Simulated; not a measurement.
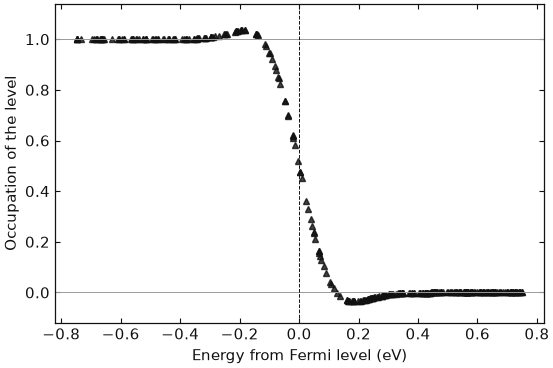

Occupations of the one-electron levels of the k mesh against their energy, from a run on FeO, space group Fm-3m, 2 atoms in the cell, with the program.

### Name the smearing function and its width.

Methfessel-Paxton smearing with a width of 0.15 eV. The occupations overshoot on both sides, up to 1.035 below the Fermi level and down to −0.035 above it; for the first-order scheme these extremes (±0.035) lie 1.22 widths, here 0.18 eV, from the Fermi level.

Run time: the run behind this (2 atoms in its input) needed 2.7 s of wall time on 4 threads of Arm Neoverse V1, with a peak memory of 0.34 GiB. The host was shared with other jobs. The program was a development build.
